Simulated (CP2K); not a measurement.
# PBE/cc-pVTZ run of N2O (nitrous oxide)

Aim: the vertical ionisation energy of N2O (nitrous oxide) at PBE/cc-pVTZ, from 2 runs. 

Program for the calculation: CP2K 2026.2.

7 further runs of the same task are left out: 5 that didn't finish, 2 set aside as unsound or not needed.

**Experimental background.**

NIST CCCBDB quotes, for the gas: dipole moment 0.17 D.

The runs below are set against these values where they give the same quantity.

## 1. The system as given

N2O has 3 atoms, charge 0, and is taken as a singlet. SMILES: `N#[N+][O-]`. Geometry: relaxed at PBE0-D4/def2-TZVP.

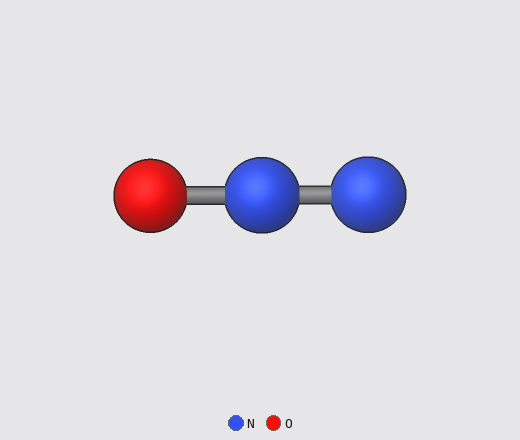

Viewed from a chosen angle; nitrogen blue, oxygen red.

## 2. The energy at PBE/cc-pVTZ

The input, calc.inp:

```
&FORCE_EVAL
  METHOD Quickstep
  &DFT
    BASIS_SET_FILE_NAME ./cc_pvtz.basis
    POTENTIAL_FILE_NAME POTENTIAL
    &QS
      METHOD GAPW
      EPS_DEFAULT 1.0E-10
    &END QS
    &MGRID
      CUTOFF 280
      REL_CUTOFF 50
      NGRIDS 4
    &END MGRID
    ! no periodic images
    &POISSON
      PERIODIC NONE
      POISSON_SOLVER MULTIPOLE
    &END POISSON
    ! self-consistent field
    &SCF
      SCF_GUESS ATOMIC
      EPS_SCF 1.0E-07
      MAX_SCF 40
      &OT
        MINIMIZER CG
        PRECONDITIONER FULL_SINGLE_INVERSE
      &END OT
      &OUTER_SCF
        EPS_SCF 1.0E-07
        MAX_SCF 10
      &END OUTER_SCF
    &END SCF
    ! exchange and correlation
    &XC
      &XC_FUNCTIONAL
        &GGA_X_PBE
        &END GGA_X_PBE
        &GGA_C_PBE
        &END GGA_C_PBE
      &END XC_FUNCTIONAL
    &END XC
    &PRINT
      &MOMENTS
        PERIODIC F
        REFERENCE COM
        MAX_MOMENT 1
      &END MOMENTS
      &MO_CUBES
        NLUMO 3
        NHOMO -1
        WRITE_CUBE F
      &END MO_CUBES
      &LOWDIN ON
      &END LOWDIN
      &HIRSHFELD OFF
      &END HIRSHFELD
    &END PRINT
  &END DFT
  &SUBSYS
    &CELL
      ABC 8 9 7.3
      PERIODIC NONE
    &END CELL
    &COORD
      N     -0.511700     1.001300    -0.167900
      N     -0.008400     0.016500    -0.002800
      O      0.520100    -1.017800     0.170700
    &END COORD
    &TOPOLOGY
      &CENTER_COORDINATES
      &END CENTER_COORDINATES
    &END TOPOLOGY
    &KIND N
      BASIS_SET cc-pVTZ
      POTENTIAL ALL
      LEBEDEV_GRID 194
      RADIAL_GRID 100
    &END KIND
    &KIND O
      BASIS_SET cc-pVTZ
      POTENTIAL ALL
      LEBEDEV_GRID 194
      RADIAL_GRID 100
    &END KIND
  &END SUBSYS
&END FORCE_EVAL

&GLOBAL
  PROJECT calc
  RUN_TYPE ENERGY
  PRINT_LEVEL MEDIUM
&END GLOBAL
```

On the command line:

```
$ OMP_NUM_THREADS=1 cp2k.psmp -i calc.inp -o calc.out
```

Output:

```text
CP2K| version string:                                       CP2K version 2026.2
[...]
 GLOBAL| Method name                                                        CP2K
[...]
 GLOBAL| Run type                                                         ENERGY
[...]
 DFT| Spin restricted Kohn-Sham (RKS) calculation                            RKS
 DFT| Multiplicity                                                             1
[...]
 DFT| Charge                                                                   0
[...]
 FUNCTIONAL| GGA_X_PBE:
[...]
 FUNCTIONAL| GGA_C_PBE:
[...]
 QS| Method:                                                                GAPW
[...]
 QS| Density cutoff [a.u.]:                                                140.0
[...]
 QS| Relative density cutoff [a.u.]:                                        25.0
[...]
                             - Atoms:                                          3
[...]
                             - Spherical basis functions:                     90
[...]
 Number of electrons:                                                         22
[...]
     1 OT CG       0.80E-01    0.5     0.66935625      -161.5007117794 -1.62E+02
[...]
    20 OT CG       0.34E-01    0.5     0.00000009      -184.5594408154  1.45E-12
  *** SCF run converged in    20 steps ***
[...]
  Overlap energy of the core charge distribution:               0.00000565558986
  Self energy of the core charge distribution:               -168.50927371423774
  Core Hamiltonian energy:                                    -21.14183799835300
  Hartree energy:                                              33.77592890564829
  Exchange-correlation energy:                                 -8.30569384946002
[...]
                     Mulliken Population Analysis
 #  Atom  Element  Kind  Atomic population                           Net charge
       1     N        1          7.139414                             -0.139414
       2     N        1          6.706620                              0.293380
       3     O        2          8.153966                             -0.153966
 # Total charge                             22.000000                  0.000000
[...]
  Dipole moment [Debye]
    X=  0.9082478E-01 Y= -0.1765994E+00 Z=  0.2990886E-01  Total=      0.2008259
[...]
 HOMO - LUMO gap [eV] :    7.072014
 ENERGY| Total FORCE_EVAL ( QS ) energy [hartree]           -184.559440815414092
[...]
```

Run time: 75 s. Hardware: 1 thread of Arm Neoverse V2, shared host; peak memory 0.36 GiB.

## 3. The doublet cation

The input, mol.inp:

```
&GLOBAL
  PROJECT_NAME mol
  RUN_TYPE ENERGY
  PRINT_LEVEL MEDIUM
&END

&FORCE_EVAL
  METHOD QS
  &DFT
    BASIS_SET_FILE_NAME ./cc_pvtz.basis
    POTENTIAL_FILE_NAME POTENTIAL
    CHARGE 1
    MULTIPLICITY 2
    UKS T
    &QS
      METHOD GAPW
      EPS_DEFAULT 1.0E-10
    &END
    ! plane-wave cutoff in Ry
    &MGRID
      CUTOFF 280
      REL_CUTOFF 50
      NGRIDS 4
    &END
    &POISSON
      PERIODIC NONE
      POISSON_SOLVER MULTIPOLE
    &END
    ! self-consistent field
    &SCF
      SCF_GUESS ATOMIC
      EPS_SCF 1.0E-06
      MAX_SCF 50
      &OT ON
        MINIMIZER DIIS
        PRECONDITIONER FULL_ALL
      &END
      &OUTER_SCF
        EPS_SCF 1.0E-06
        MAX_SCF 10
      &END
    &END
    ! exchange and correlation
    &XC
      &XC_FUNCTIONAL
        &GGA_X_PBE
        &END
        &GGA_C_PBE
        &END
      &END
    &END
    &PRINT
      &MOMENTS
        PERIODIC F
        REFERENCE COM
        MAX_MOMENT 1
      &END
      &MO_CUBES
        NLUMO 5
        NHOMO -1
        WRITE_CUBE F
      &END
      &LOWDIN ON
      &END
      &HIRSHFELD OFF
      &END
    &END
  &END
  ! atoms, cell and kinds
  &SUBSYS
    ! box in angstrom
    &CELL
      ABC [angstrom] 8 9 7.3
      PERIODIC NONE
    &END
    &COORD
      UNIT bohr
      N     -0.9669729     1.8921828    -0.3172850
      N     -0.0158737     0.0311805    -0.0052912
      O      0.9828466    -1.9233632     0.3225762
    &END
    &TOPOLOGY
      &CENTER_COORDINATES
      &END
    &END
    &KIND N
      BASIS_SET cc-pVTZ
      POTENTIAL ALL
      LEBEDEV_GRID 194
      RADIAL_GRID 100
    &END
    &KIND O
      BASIS_SET cc-pVTZ
      POTENTIAL ALL
      LEBEDEV_GRID 194
      RADIAL_GRID 100
    &END
  &END
&END
```

On the command line:

```
$ OMP_NUM_THREADS=1 cp2k.psmp -i mol.inp -o mol.out
```

Output (excerpt; [...] marks lines left out):

```text
CP2K| version string:                                       CP2K version 2026.2
[...]
 GLOBAL| Method name                                                        CP2K
[...]
 GLOBAL| Run type                                                         ENERGY
[...]
 DFT| Spin unrestricted (spin-polarized) Kohn-Sham calculation               UKS
 DFT| Multiplicity                                                             2
[...]
 DFT| Charge                                                                   1
[...]
 FUNCTIONAL| GGA_X_PBE:
[...]
 FUNCTIONAL| GGA_C_PBE:
[...]
 QS| Method:                                                                GAPW
[...]
 QS| Density cutoff [a.u.]:                                                140.0
[...]
 QS| Relative density cutoff [a.u.]:                                        25.0
[...]
                             - Atoms:                                          3
[...]
                             - Spherical basis functions:                     90
[...]
 Number of electrons:                                                         11
[...]
     1 OT DIIS     0.15E+00    0.9     0.42972158      -157.2853614908 -1.57E+02
[...]
    30 OT DIIS     0.15E+00    0.9     0.00000084      -184.0870230996 -6.80E-08
  *** SCF run converged in    30 steps ***
[...]
  Overlap energy of the core charge distribution:               0.00000565558822
  Self energy of the core charge distribution:               -168.50927371423774
  Core Hamiltonian energy:                                    -21.72032231006174
  Hartree energy:                                              34.47584159522348
  Exchange-correlation energy:                                 -7.96096890269272
[...]
                     Mulliken Population Analysis
 #  Atom  Element  Kind  Atomic population (alpha,beta) Net charge  Spin moment
       1     N        1         3.580165     3.161928     0.257906     0.418237
       2     N        1         3.219912     3.277573     0.502515    -0.057660
       3     O        2         4.199922     3.560499     0.239579     0.639423
 # Total charge and spin       11.000000    10.000000     1.000000     1.000000
[...]
  Dipole moment [Debye]
    X= -0.1160170E-01 Y=  0.2681825E-01 Z= -0.3508495E-02  Total=      0.0294300
[...]
 HOMO - LUMO gap [eV] :    0.489678
 ENERGY| Total FORCE_EVAL ( QS ) energy [hartree]           -184.087023099645364
[...]
```

It took 77 s on 1 thread of Arm Neoverse V2, shared host; peak memory 0.43 GiB.

## 4. Summary of results

Level: PBE/cc-pVTZ.

| quantity | value |
| --- | --- |
| singlet N2O: total energy | -184.55944 Eh |
| singlet N2O: dipole moment | 0.20 D |
| singlet N2O: HOMO energy | -8.24 eV |
| singlet N2O: LUMO energy | -1.17 eV |
| singlet N2O: HOMO–LUMO gap | 7.07 eV |
| doublet cation: total energy | -184.08702 Eh |
| doublet cation: HOMO energy (highest over α and β) | -17.96 eV |
| doublet cation: LUMO energy (lowest over α and β) | -17.47 eV |
| doublet cation: ⟨S²⟩ | 0.758 |
| vertical ionisation energy (to the doublet cation) | 12.855 eV |

The vertical ionisation energy comes to 12.86 eV (1240 kJ/mol). The negative HOMO energy of the first species, 8.24 eV, lies 4.62 eV below that difference. At PBE/cc-pVTZ: Experiment gives 0.17 D for the dipole moment (NIST CCCBDB), so the computed value is 0.03 D (18 %) too high.
